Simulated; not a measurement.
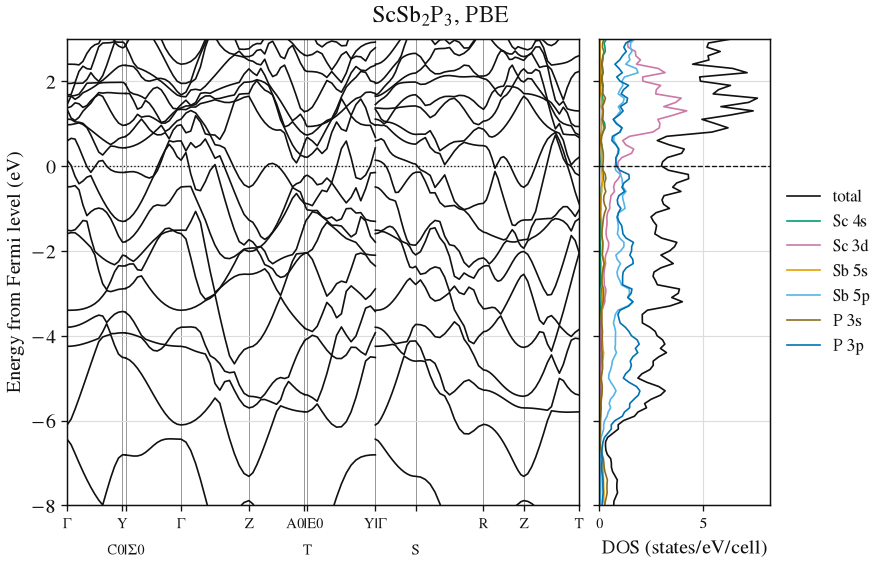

Band structure and density of states. Energies are counted from the Fermi level. The partial curves are projected on Löwdin-orthogonalised atomic shells.

The input:

```
crystal:
  lattice:
    - [4.1842638396, -4.4277354503, 0.0]
    - [4.1842638396, 4.4277354503, 0.0]
    - [0.0, 0.0, 3.6137044058]
  atoms:
    - { symbol: Sc, position: [0.5, 0.5, 0.0] }
    - { symbol: Sb, position: [0.5, 0.0, 0.5] }
    - { symbol: Sb, position: [0.0, 0.5, 0.5] }
    - { symbol: P, position: [0.1923783038, 0.1923783038, 0.0] }
    - { symbol: P, position: [0.8076216962, 0.8076216962, 0.0] }
    - { symbol: P, position: [0.0, 0.0, 0.5] }
basis:
  ecutwfc: 420
kpoints:
  mp_grid: { grid: [8, 8, 10] }
  band_path:
    path:
      - [[0.0, 0.0, 0.0], [-0.5, 0.5, 0.0], [-0.473262, 0.526738, 0.0]]
      - [[0.473262, 0.473262, 0.0], [0.0, 0.0, 0.0], [0.0, 0.0, 0.5], [0.473262, 0.473262, 0.5]]
      - [[-0.473262, 0.526738, 0.5], [-0.5, 0.5, 0.5], [-0.5, 0.5, 0.0]]
      - [[0.0, 0.0, 0.0], [0.0, 0.5, 0.0], [0.0, 0.5, 0.5], [0.0, 0.0, 0.5], [-0.5, 0.5, 0.5]]
    npoints: 14
hamiltonian:
  xc: pbe
scf:
  occupations: { method: gaussian, width: 0.1 }
  n_extra_bands: 15
output:
  forces: true
  stress: true
  eigenvalues: true
  populations: true
  dos: { projected: true, de: 0.02, nscf_kmesh: { grid: [10, 10, 12] } }
  bader: true
  write_density: true
  write_potential: true
  elf: true
  volumetric_format: npy
```

Command:
```bash
dft run input.yaml --threads 1 --pin off --max-ram 2560MiB --backend cpu --events-out ev --progress --plain --runs-dir out
```

Question: Metal, semiconductor or insulator?

Answer: A metal: bands cross the Fermi level along this path.

Question: Which levels at Z lie nearest to the Fermi level?

Answer: At Z the nearest levels lie 0.50 eV below and 1.65 eV above the Fermi level.

Question: What carries the states at the Fermi level?

Answer: By projected weight, the states within 0.3 eV of the Fermi level are P 3p (30 %), Sc 3d (30 %) and Sb 5p (25 %).

Question: What is the density of states at the Fermi level?

Answer: The density of states at the Fermi level is about 3.4 per eV and cell (mean within 0.25 eV), or 0.57 per atom.

The structure is an invented one, so it need not be a known or stable phase.

The PBE single point behind this (6 atoms in its input) took 2.1 min (wall time) on one thread of AMD EPYC 7R43 (Zen 3), with a peak memory of 1.1 GiB. The host was shared, and the program was a development build.
